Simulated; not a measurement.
# 1T-TaSe₂ monolayer: projected density of states

1T-TaSe₂ monolayer; a = 3.361 Å in the plane. Computed with LDA (a plane-wave cutoff of 420 eV and 12 × 12 × 1 k-points). The curves are smoothed (Gaussian, σ = 0.18 eV). Zero is the Fermi level.

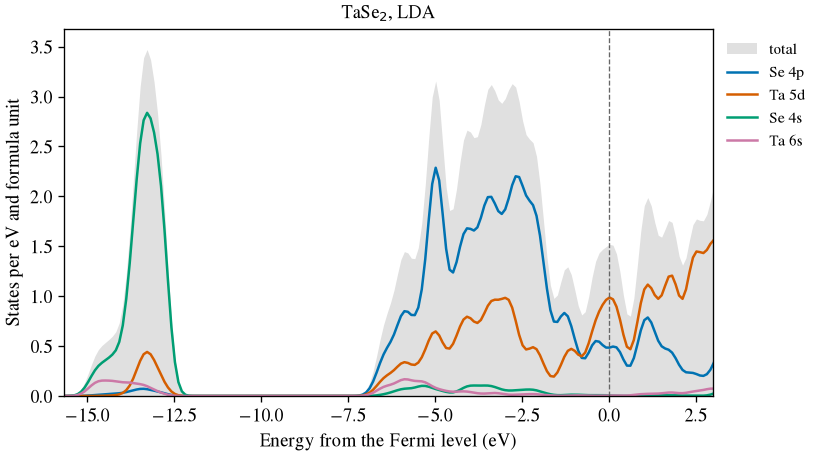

At the Fermi level the density of states is 1.6 states per eV and formula unit, mostly Ta 5d (66 %) with Se 4p (31 %). The Fermi level lies at a peak of the curve, which within 1.5 eV falls to 0.81 below and 0.80 above. From the Fermi level filled states run without a break down to −6.9 eV; the lowest 1 eV of this range is a mix of Se 4p (58 %), Ta 5d (25 %) and Ta 6s (12 %). The tallest filled peak in the plot stands near −13.3 eV and is mainly Se 4s (81 %) with Ta 5d (13 %).

The run has no spin–orbit coupling, which matters for Ta. The real material distorts into a charge-density wave below some temperature, which this small cell can't hold.

The run (SCF, states at listed k-points, fields at the nuclei and DOS, LDA, spin-polarised, TaSe2, 3 atoms, k-mesh 12×12×1, cutoff 420 eV) took 3.2 s on 4 threads of AMD EPYC 9R45 (Zen 5), shared host.
